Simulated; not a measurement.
# MnS (Fm-3m): energies of magnetic orders

Which of a few magnetic orders of MnS (Fm-3m) is lowest at one geometry?

The COD entry's cell or inner coordinates are ideal or old and differ from later refinements, so a difference from it is no clean test against experiment.

Program: an electronic-structure code. Level of theory: DFT PBE+U (U_eff = 3.9 eV on Mn 3d), scalar-relativistic, plane waves, PAW. These are calculated values, not measurements.

## 1. The system as given

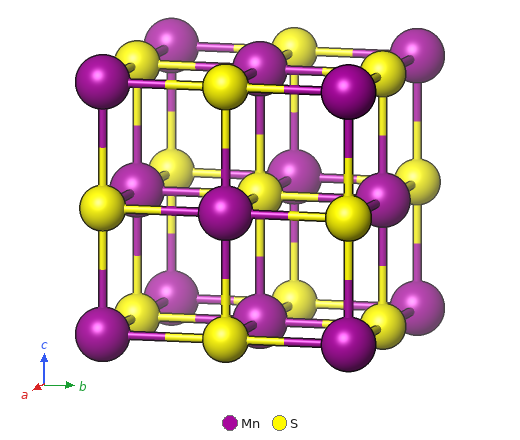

The starting structure, seen slightly off an axis (manganese purple, sulfur yellow). Atoms on the faces are drawn again on the opposite ones. The cell drawn here is the conventional one.

As a file:

```
Mn S
1.0
     0.00000    2.65431    2.65431
     2.65431    0.00000    2.65431
     2.65431    2.65431    0.00000
Mn S
1 1
Direct
  0.00000 0.00000 0.00000
  0.50000 0.50000 0.50000
```

This cell comes from an earlier session at PBE+U (U_eff = 3.9 eV on Mn 3d): 18.701 Å³/atom at -0.02 GPa, on a 8×8×8 mesh.

## 2. Coarse mesh, to find the state of the open shells

input.yaml reads:

```yaml
crystal:
  lattice:
    - [0.0, 2.6543122962, -2.6543122962]
    - [0.0, 2.6543122962, 2.6543122962]
    - [5.3086245924, 0.0, 0.0]
  atoms:
    - { symbol: Mn, position: [0.0, 0.0, 0.0], spin: 5.0 }
    - { symbol: S, position: [0.0, 1.0, 0.5] }
    - { symbol: Mn, position: [0.5, 0.5, 0.5], spin: -5.0 }
    - { symbol: S, position: [0.5, 1.5, 1.0] }
basis:
  ecutwfc: 420
  ecutrho_ratio: 4
kpoints:
  mp_grid: { grid: [4, 4, 3] }
hamiltonian:
  xc: pbe
  hubbard: { sites: [{ species: Mn, l: d, u_eff: 3.9 }] }
scf:
  occupations: { method: gaussian, width: 0.05 }
output:
  forces: true
  stress: true
  eigenvalues: true
  populations: true
  hubbard: { sites: [{ species: Mn, l: d }] }
magnetization:
  spin_polarized: true
```

Started as:

```
> dft run input.yaml --threads 4 --pin off --max-ram 10240MiB --backend cpu --events-out ev --progress --plain --runs-dir out
```

Standard output:

```text
Warning: RAYON_NUM_THREADS=4 ignored (pool sized by the plan → 4); use --threads N
Mn: projections on atomic orbitals take those of the free atom [Ne] 3s2 3p6 3d5 4s2, of charge +0.00 (hamiltonian.pseudopotentials.projection_atoms); the dataset's partial waves leave at most 9.0e-7 of an orbital's norm unspanned inside its sphere
S: projections on atomic orbitals take those of the free atom [Ne] 3s2 3p4, of charge +0.00 (hamiltonian.pseudopotentials.projection_atoms); the dataset's partial waves leave at most 1.6e-7 of an orbital's norm unspanned inside its sphere
Engine: dft, x86_64-unknown-linux-gnu
Pseudopotentials: kind: paw
Pseudopotential: Mn, paw, valence charge 15, recommended cutoff 420 eV (normal), Mn.paw
Pseudopotential: S, paw, valence charge 6, recommended cutoff 420 eV (normal), S.paw
Functional definition: PBE
  parameter kappa = 0.804
  parameter beta = 0.06672455060314922
  exchange = pbe_x(kappa = kappa, mu = beta*pi^2/3)
  correlation = pbe_c(beta = beta)
Crystal: 4 atoms, lattice volume = 74.802 Å³
Basis set: ecut = 420 eV, 1465 PW (Γ), exchange–correlation on 54×54×72 points (8 copies of the dense FFT grid, shifted against one another)
Bands: 32, of which v1, the nominal top of the filled ones, is band 21 counted from 1 (20 counted from 0)
Symmetry: 16 space group operations
Space group: P4/mmm (ITA 123), of the structure as read, at distance tolerance 4.2e-5 Å
Magnetic group: BNS 123.350 (UNI 1010), of the structure as read, at distance tolerance 4.2e-5 Å
k-points: 12 of 48
Non-local potential: Mn, projectors of the file, l = 0: 3, l = 1: 2, l = 2: 3, l = 3: 1
Non-local potential: S, projectors of the file, l = 0: 2, l = 1: 2, l = 2: 2
PAW form: soft (Blöchl's): semilocal exchange-correlation on the pseudo side does not see the compensation charge
PAW one-centre angular grid: Mn, 590 points (default); XC on 64 Gauss nodes
PAW one-centre angular grid: S, 110 points (default); XC on 64 Gauss nodes
Initial density: superposition of atomic densities (chi_scale 0.1, normalization cell, long waves kept (reshape's long-wave potential 0.00 eV rms))
Starting moments: Σ|m| = 10 μB on 2 of 4 sites
Starting magnetic order: antiferromagnet; a translation exchanges its spin sublattices: spin-degenerate at every k-point
Initial wavefunctions: pseudopotential atomic-orbital guess
Functional: x = pbe(κ = 0.804, μ = 0.2195149727645171), c = pbe(β = 0.06672455060314922)
the translation (0.5, 0.5, 0.5) carries every atom to within crystal.symmetry.tolerance of an atom of its element with the starting moment reversed, but both spin channels are solved: the dense FFT box has an odd point count along it
SCF iter   1: F=—  HF=-9602.081151 eV  |F-HF|=—  |Δ(HF+E_count)|=         —  Δρ=3.97e-2 (↑3.97e-2 ↓3.97e-2)  dr2=3.15e0  dr2_m=9.48e-2  M=0.000 μB ∫|m|=9.644 μB  β_m=1.00  ethr=3.10e-3  ⟨swp⟩=4.0  Hψ=2860  notcnv=0
preconditioner: auto → Resta (q_TF=auto, 2.478 Å⁻¹)  ε∞=5.8  [insulator: Δε(μ)=1.128 eV  Ē_g=9.966 eV  σ=0.050 eV  W_gap=1.00  n_scr=20 (ndim 8)  ℏωp=21.9 eV  f_vac=0.000  D(μ)=0.00/eV (n_scr^D=0)  ε∞_Penn≈5.8]
spin=Collinear: Resta preconditioning applied to the charge; magnetization (m = ρ↑ − ρ↓) channel mixes plain (no charge-response kernel on spin).
SCF iter   2: F=—  HF=-9602.263306 eV  |F-HF|=—  |Δ(HF+E_count)|=   1.82e-1  Δρ=1.74e-2 (↑1.74e-2 ↓1.74e-2)  dr2=6.74e-1  dr2_m=1.73e-2  M=0.000 μB ∫|m|=9.704 μB  β_m=1.00  ethr=3.10e-3  ⟨swp⟩=2.4  Hψ=1400  notcnv=0  defer=100
SCF iter   3: F=—  HF=-9602.203155 eV  |F-HF|=—  |Δ(HF+E_count)|=   6.02e-2  Δρ=6.44e-3 (↑6.44e-3 ↓6.44e-3)  dr2=8.38e-2  dr2_m=4.46e-3  M=0.000 μB ∫|m|=9.742 μB  β_m=1.00  ethr=1.60e-3  ⟨swp⟩=2.6  Hψ=1340  notcnv=0  defer=94
SCF iter   4: F=—  HF=-9602.246245 eV  |F-HF|=—  |Δ(HF+E_count)|=   4.31e-2  Δρ=2.37e-3 (↑2.37e-3 ↓2.37e-3)  dr2=7.82e-3  dr2_m=9.27e-4  M=0.000 μB ∫|m|=9.767 μB  β_m=1.00  ethr=2.00e-4  ⟨swp⟩=2.3  Hψ=1294  notcnv=0  defer=92
SCF iter   5: F=—  HF=-9602.263221 eV  |F-HF|=—  |Δ(HF+E_count)|=   1.70e-2  Δρ=9.93e-4 (↑9.93e-4 ↓9.93e-4)  dr2=1.76e-3  dr2_m=3.52e-5  M=0.000 μB ∫|m|=9.771 μB  β_m=0.30  ethr=1.86e-5  ⟨swp⟩=2.0  Hψ=1232  notcnv=0  defer=92
Mixer restart at iter 5: flushing history
spin-set hold released at iteration 5 (site moments contracting): the magnetisation degrees of freedom join the quasi-Newton model from the next iteration; the mixer history was flushed
SCF iter   6: F=—  HF=-9602.265962 eV  |F-HF|=—  |Δ(HF+E_count)|=   2.74e-3  Δρ=8.94e-4 (↑8.94e-4 ↓8.94e-4)  dr2=1.25e-3  dr2_m=9.84e-5  M=0.000 μB ∫|m|=9.769 μB  β_m=0.65  ethr=4.18e-6  ⟨swp⟩=2.0  Hψ=1019  notcnv=0  defer=92
SCF iter   7: F=—  HF=-9602.270152 eV  |F-HF|=—  |Δ(HF+E_count)|=   4.19e-3  Δρ=3.54e-4 (↑3.53e-4 ↓3.54e-4)  dr2=2.27e-4  dr2_m=2.01e-5  M=0.000 μB ∫|m|=9.761 μB  β_m=0.65  ethr=2.99e-6  ⟨swp⟩=2.0  Hψ=1342  notcnv=0  defer=92
SCF iter   8: F=—  HF=-9602.270166 eV  |F-HF|=—  |Δ(HF+E_count)|=   1.43e-5  Δρ=1.91e-4 (↑1.91e-4 ↓1.91e-4)  dr2=2.56e-5  dr2_m=1.92e-5  M=0.000 μB ∫|m|=9.761 μB  β_m=0.80  ethr=5.41e-7  ⟨swp⟩=2.0  Hψ=1110  notcnv=0  defer=92
SCF iter   9: F=—  HF=-9602.270188 eV  |F-HF|=—  |Δ(HF+E_count)|=   2.15e-5  Δρ=7.70e-5 (↑7.70e-5 ↓7.64e-5)  dr2=6.24e-6  dr2_m=2.82e-6  M=0.000 μB ∫|m|=9.760 μB  β_m=0.90  ethr=6.10e-8  ⟨swp⟩=2.8  Hψ=1286  notcnv=0  defer=92
SCF iter  10: F=—  HF=-9602.270195 eV  |F-HF|=—  |Δ(HF+E_count)|=   6.99e-6  Δρ=1.97e-5 (↑1.89e-5 ↓1.97e-5)  dr2=5.02e-7  dr2_m=1.42e-7  M=0.000 μB ∫|m|=9.760 μB  β_m=0.95  ethr=1.49e-8  ⟨swp⟩=2.0  Hψ=922  notcnv=0  defer=92
SCF iter  11: F=-9602.270195 eV  HF=-9602.270195 eV  |F-HF|=1.19e-8  |Δ(HF+E_count)|=   6.20e-7  Δρ=2.73e-6 (↑2.73e-6 ↓2.48e-6)  dr2=1.80e-8  dr2_m=8.48e-10  M=0.000 μB ∫|m|=9.760 μB  ethr=2.38e-10  ⟨swp⟩=9.1  Hψ=3987  notcnv=0
SCF 1 converged in 11 iterations: F = -9602.270195 eV  dr2 = 1.80e-8
SCF converged after 11 iterations
Magnetization: 0.0000 μB (21.0000 up, 21.0000 down)
Absolute magnetization: 9.7601 μB (∫|ρ↑−ρ↓|, with the PAW one-centre terms)
Spin contamination: 5.0021 ħ² per cell (⟨S²⟩ above its minimum at these occupations)
Per-site moments (μB) at R_I (Å): [(4.524270005949145, 1.0949038221825), (-0.03532820985925576, 1.0949038221825), (-4.52427129152805, 1.0949038221825), (0.03532759642355064, 1.0949038221825)]
Free energy (F): -9602.270195 eV
Harris-Foulkes:  -9602.270195 eV  (|F-HF|=1.19e-8)
Internal energy: -9602.270195 eV  (E = F + TS)
E sigma→0 (E₀):  -9602.270195 eV
Fermi energy:    9.601606 eV
--- Per-component energies (eV) ---
  E_band       = -652.206573
  E_kinetic    = 807.149728
  E_local      = -5012.582751  (includes V_loc(G=0)·N_el)
  E_nonlocal   = 563.535970
  E_hartree    = 2046.789699
  E_xc         = -414.939951
  E_vxc        = -456.882464  (∫ρ·V_xc dr)
  E_hubbard    = 1.027840  (on-site DFT+U / exact-exchange correction)
  E_vhub       = -18.385368  (the Hubbard potential's part of the band-sum identity)
  E_paw        = -3815.277884  (= ΣΔE_a)
  E_vpaw       = -628.613458  (= ΣTr[D̂ρ^β])
  E_aug_tail   = -0.000015  (compensation charges beyond the density's cutoff)
  E_ewald      = -3777.972831
  E_smearing   = -0.000000  (= −TS)
  E_closure    = 0.000000  (closes the sum)
  Σ components = -9602.270195   (vs F -9602.270195, Δ=0.00e0)
--- Forces (eV/Å), atoms counted from 1 ---
  atom   1  Mn     0.00000000     0.00000000     0.00000000
  atom   2  S      0.00000000     0.00000000     0.00000000
  atom   3  Mn     0.00000000     0.00000000    -0.00000000
  atom   4  S      0.00000000     0.00000000     0.00000000
  max |Σ_I F_I| component: 5.92e-30 eV/Å
--- Stress (GPa, compression-positive) ---
       -0.590245       0.000000       0.000000
        0.000000      -0.277842       0.000000
        0.000000       0.000000      -0.277842
  P = ⅓ Tr σ = -0.3820 GPa (-3.820 kbar)
--- Band table (eV; the first three rows and the last of 24) ---
[... 4 lines left out ...]
Occupation matrices written to <dir>
--- Löwdin populations: 4 sites ---
  site symbol       q [e]    m [muB]
     0     Mn     13.8219     4.7709
     1      S      7.0399    -0.0554
     2     Mn     13.8219    -4.7709
     3      S      7.0399     0.0554
  spilling = 0.006583 (of n_electrons = 42.000000)
--- Occupation matrices: 2 shells (run DFT+U table (all-electron-ortho-atomic); ε = 1.82e-3) ---
  Mn0 d_3D: site group Oh (m-3m); on the run's cell D4h (4/mmm)
  Mn0 d_3D up     Tr n = 4.9786  λ = 0.992 0.993 0.998 0.998 0.998  [2× z2 0.50 (Eg 1.00) Eg(1.00)/A1g(0.50) | 3× xz 0.33 (T2g 1.00) T2g(1.00)/Eg(0.67)]
  Mn0 d_3D dn     Tr n = 0.2627  λ = 0.021 0.023 0.023 0.095 0.099  [yz 1.00 (T2g 1.00) T2g(1.00)/B1g(1.00) | 2× xz 0.50 (T2g 1.00) T2g(1.00)/Eg(1.00) | x2-y2 0.75 (Eg 1.00) Eg(1.00)/A1g(1.00) | z2 0.75 (Eg 1.00) Eg(1.00)/B2g(1.00)]
  Mn2 d_3D: site group Oh (m-3m); on the run's cell D4h (4/mmm)
  Mn2 d_3D up     Tr n = 0.2627  λ = 0.021 0.023 0.023 0.095 0.099  [yz 1.00 (T2g 1.00) T2g(1.00)/B1g(1.00) | 2× xz 0.50 (T2g 1.00) T2g(1.00)/Eg(1.00) | x2-y2 0.75 (Eg 1.00) Eg(1.00)/A1g(1.00) | z2 0.75 (Eg 1.00) Eg(1.00)/B2g(1.00)]
  Mn2 d_3D dn     Tr n = 4.9786  λ = 0.992 0.993 0.998 0.998 0.998  [2× z2 0.50 (Eg 1.00) Eg(1.00)/A1g(0.50) | 3× xz 0.33 (T2g 1.00) T2g(1.00)/Eg(0.67)]
  Tr n, λ and their labels are of the run-group-symmetrised matrices; stabiliser: 32 of 64 elements of G0×{1,Θ} (closed), max defect 1.6e-6 at τ = 3.9e-4
```

It took 5.9 s on 4 threads of AMD EPYC (Zen 3), shared host; peak memory 0.44 GiB.

In short: volume 18.701 Å³/atom, pressure -0.38 GPa, mesh gap 1.00 eV, moments in the atoms' spheres Mn 4.52, -4.52 μB.

## 3. Antiferromagnetic, propagation vector (1, 0, 0)

input.yaml: that of step 2 with these lines changed.

```diff
@@ -14,3 +14,3 @@
 kpoints:
-  mp_grid: { grid: [4, 4, 3] }
+  mp_grid: { grid: [6, 6, 4] }
 hamiltonian:
@@ -20,2 +20,3 @@
   occupations: { method: gaussian, width: 0.05 }
+  lower_state_search: "off"
 output:
@@ -28 +29,7 @@
   spin_polarized: true
+checkpoint:
+  read: start.run
+  write: ck
+  compress: false
+  write_wavefunctions: false
+  write_every: 100000
```

start.run holds the state that an earlier run reached from these same starting moments.

Started as:

```
> dft run input.yaml --threads 4 --pin off --max-ram 10240MiB --backend cpu --events-out ev --progress --plain --runs-dir out
```

Standard output:

```text
Warning: RAYON_NUM_THREADS=4 ignored (pool sized by the plan → 4); use --threads N
Mn: projections on atomic orbitals take those of the free atom [Ne] 3s2 3p6 3d5 4s2, of charge +0.00 (hamiltonian.pseudopotentials.projection_atoms); the dataset's partial waves leave at most 9.0e-7 of an orbital's norm unspanned inside its sphere
S: projections on atomic orbitals take those of the free atom [Ne] 3s2 3p4, of charge +0.00 (hamiltonian.pseudopotentials.projection_atoms); the dataset's partial waves leave at most 1.6e-7 of an orbital's norm unspanned inside its sphere
[... 9 set-up lines as earlier in the session ...]
Crystal: 4 atoms, lattice volume = 74.802 Å³
Basis set: ecut = 420 eV, 1465 PW (Γ), exchange–correlation on 54×54×72 points (8 copies of the dense FFT grid, shifted against one another)
Bands: 32, of which v1, the nominal top of the filled ones, is band 21 counted from 1 (20 counted from 0)
[... 2 set-up lines as earlier in the session ...]
Magnetic group: BNS 123.350 (UNI 1010), of the structure as read, at distance tolerance 4.2e-5 Å
k-points: 30 of 144
[... 5 set-up lines as earlier in the session ...]
Initial density: read from a saved state, or passed on in memory by an earlier SCF of this step, an earlier step, the calling program or the single point that the run made first
Stability of the state it starts from, as read at its close in the collinear treatment: not read negative (Ritz values of 1 − χ₀K, real part plus size of imaginary part, from 0.87 to 0.98, by its mixing steps under the symmetry group of the SCF that read it); its run was given moments
Starting moments: Σ|m| = 10 μB on 2 of 4 sites; this step starts from the density that it was given
[... 2 set-up lines as earlier in the session ...]
the translation (0.5, 0.5, 0.5) carries every atom to within crystal.symmetry.tolerance of an atom of its element with the starting moment reversed, but both spin channels are solved: the run starts from a saved state that isn't shown to keep it, or this solve from the single point that its walk made first
iter 1 solved again at ethr=3.91e-7 eV; its pass at ethr=3.10e-3 eV (dr2=1.64e-4 eV) is discarded
SCF iter   1: F=—  HF=-9602.301403 eV  |F-HF|=—  |Δ(HF+E_count)|=         —  Δρ=2.64e-4 (↑2.64e-4 ↓2.63e-4)  dr2=2.12e-4  dr2_m=9.36e-6  M=0.000 μB ∫|m|=9.762 μB  β_m=0.30  ethr=3.91e-7  ⟨swp⟩=3.0  Hψ=11653  notcnv=0
preconditioner: auto → Resta (q_TF=auto, 2.478 Å⁻¹)  ε∞=5.7  [insulator: Δε(μ)=0.889 eV  Ē_g=10.058 eV  σ=0.050 eV  W_gap=1.00  n_scr=20 (ndim 8)  ℏωp=21.9 eV  f_vac=0.000  D(μ)=0.00/eV (n_scr^D=0)  ε∞_Penn≈5.7]
spin=Collinear: Resta preconditioning applied to the charge; magnetization (m = ρ↑ − ρ↓) channel mixes plain (no charge-response kernel on spin).
SCF iter   2: F=—  HF=-9602.301386 eV  |F-HF|=—  |Δ(HF+E_count)|=   1.64e-5  Δρ=1.87e-4 (↑1.87e-4 ↓1.87e-4)  dr2=9.19e-5  dr2_m=5.46e-6  M=0.000 μB ∫|m|=9.762 μB  β_m=0.60  ethr=3.91e-7  ⟨swp⟩=1.0  Hψ=1922  notcnv=0
SCF iter   3: F=—  HF=-9602.301376 eV  |F-HF|=—  |Δ(HF+E_count)|=   9.87e-6  Δρ=4.19e-5 (↑4.17e-5 ↓4.19e-5)  dr2=2.58e-6  dr2_m=4.49e-7  M=0.000 μB ∫|m|=9.763 μB  β_m=0.68  ethr=2.19e-7  ⟨swp⟩=2.0  Hψ=2622  notcnv=0
SCF iter   4: F=—  HF=-9602.301378 eV  |F-HF|=—  |Δ(HF+E_count)|=   1.59e-6  Δρ=1.58e-5 (↑1.57e-5 ↓1.58e-5)  dr2=5.84e-7  dr2_m=2.46e-8  M=0.000 μB ∫|m|=9.763 μB  β_m=0.71  ethr=6.15e-9  ⟨swp⟩=2.0  Hψ=2591  notcnv=0
SCF iter   5: F=-9602.301378 eV  HF=-9602.301378 eV  |F-HF|=2.43e-8  |Δ(HF+E_count)|=   2.55e-7  Δρ=4.40e-6 (↑4.39e-6 ↓4.40e-6)  dr2=3.69e-8  dr2_m=1.97e-9  M=0.000 μB ∫|m|=9.763 μB  ethr=2.38e-10  ⟨swp⟩=3.0  Hψ=6675  notcnv=0
SCF 1 converged in 5 iterations: F = -9602.301378 eV  dr2 = 3.69e-8
SCF converged after 5 iterations
Magnetization: 0.0000 μB (21.0000 up, 21.0000 down)
Absolute magnetization: 9.7633 μB (∫|ρ↑−ρ↓|, with the PAW one-centre terms)
Spin contamination: 5.0030 ħ² per cell (⟨S²⟩ above its minimum at these occupations)
Per-site moments (μB) at R_I (Å): [(4.525151305170869, 1.0949038221825), (-0.03176282396459114, 1.0949038221825), (-4.5251513167829645, 1.0949038221825), (0.03176274121459574, 1.0949038221825)]
Free energy (F): -9602.301378 eV
Harris-Foulkes:  -9602.301378 eV  (|F-HF|=2.43e-8)
Internal energy: -9602.301378 eV  (E = F + TS)
E sigma→0 (E₀):  -9602.301378 eV
Fermi energy:    9.652807 eV
--- Per-component energies (eV) ---
  E_band       = -652.339725
  E_kinetic    = 806.962281
  E_local      = -5012.328462  (includes V_loc(G=0)·N_el)
  E_nonlocal   = 563.504691
  E_hartree    = 2046.635476
  E_xc         = -414.918981
  E_vxc        = -456.856681  (∫ρ·V_xc dr)
  E_hubbard    = 1.029973  (on-site DFT+U / exact-exchange correction)
  E_vhub       = -18.379595  (the Hubbard potential's part of the band-sum identity)
  E_paw        = -3815.213508  (= ΣΔE_a)
  E_vpaw       = -628.510147  (= ΣTr[D̂ρ^β])
  E_aug_tail   = -0.000015  (compensation charges beyond the density's cutoff)
  E_ewald      = -3777.972831
  E_smearing   = -0.000000  (= −TS)
  E_closure    = 0.000000  (closes the sum)
  Σ components = -9602.301378   (vs F -9602.301378, Δ=0.00e0)
--- Forces (eV/Å), atoms counted from 1 ---
  atom   1  Mn     0.00000000     0.00000000     0.00000000
  atom   2  S      0.00000000     0.00000000    -0.00000000
  atom   3  Mn     0.00000000     0.00000000     0.00000000
  atom   4  S      0.00000000     0.00000000    -0.00000000
  max |Σ_I F_I| component: 2.52e-29 eV/Å
--- Stress (GPa, compression-positive) ---
       -0.502345       0.000000       0.000000
        0.000000      -0.462955       0.000000
        0.000000       0.000000      -0.462955
  P = ⅓ Tr σ = -0.4761 GPa (-4.761 kbar)
--- Band table (eV; the first three rows and the last of 60) ---
  k-point 0 ↑: bands = ["-72.9877", "-68.0018", "-41.7276", "-41.7222", "-41.7222", "-36.8334", "-36.8271", "-36.8271", "-4.3701", "-3.0958", "3.6078", "4.0182", "4.0606", "4.0606", "4.2110", "4.4453", "6.5114", "6.5114", "8.0149", "8.0149", "8.0164", "10.4251", "10.9459", "11.5241", "11.8024", "12.0243", "12.1041", "12.1041", "15.6310", "18.4819", "18.4819", "18.6047"]
[... 3 lines left out ...]
Occupation matrices written to <dir>
--- Löwdin populations: 4 sites ---
  site symbol       q [e]    m [muB]
     0     Mn     13.8253     4.7731
     1      S      7.0361    -0.0512
     2     Mn     13.8253    -4.7731
     3      S      7.0361     0.0512
  spilling = 0.006602 (of n_electrons = 42.000000)
--- Occupation matrices: 2 shells (run DFT+U table (all-electron-ortho-atomic); ε = 3.57e-3) ---
  Mn0 d_3D: site group Oh (m-3m); on the run's cell D4h (4/mmm)
  Mn0 d_3D up     Tr n = 4.9782  λ = 0.992 0.993 0.998 0.998 0.998  [2× z2 0.50 (Eg 1.00) Eg(1.00)/A1g(0.50) | 3× xz 0.33 (T2g 1.00) T2g(1.00)/Eg(0.67)]
  Mn0 d_3D dn     Tr n = 0.2628  λ = 0.022 0.024 0.024 0.096 0.098  [3× xz 0.33 (T2g 1.00) T2g(1.00)/Eg(0.67) | 2× z2 0.50 (Eg 1.00) Eg(1.00)/A1g(0.50)]
  Mn2 d_3D: site group Oh (m-3m); on the run's cell D4h (4/mmm)
  Mn2 d_3D up     Tr n = 0.2628  λ = 0.022 0.024 0.024 0.096 0.098  [3× xz 0.33 (T2g 1.00) T2g(1.00)/Eg(0.67) | 2× z2 0.50 (Eg 1.00) Eg(1.00)/A1g(0.50)]
  Mn2 d_3D dn     Tr n = 4.9782  λ = 0.992 0.993 0.998 0.998 0.998  [2× z2 0.50 (Eg 1.00) Eg(1.00)/A1g(0.50) | 3× xz 0.33 (T2g 1.00) T2g(1.00)/Eg(0.67)]
  Tr n, λ and their labels are of the run-group-symmetrised matrices; stabiliser: 32 of 64 elements of G0×{1,Θ} (closed), max defect 5.5e-8 at τ = 7.6e-4
```

It took 7.1 s on 4 threads of AMD EPYC (Zen 3), shared host; peak memory 0.53 GiB.

Result: volume 18.701 Å³/atom, pressure -0.48 GPa, gap on the mesh 0.89 eV, moments in the atoms' spheres Mn 4.53, -4.53 μB.

In this order, neighbours among magnetic atoms: 4 of 12 parallel, 6 of 6 parallel (shell by shell, nearest first).

[end of part 1 of 3]
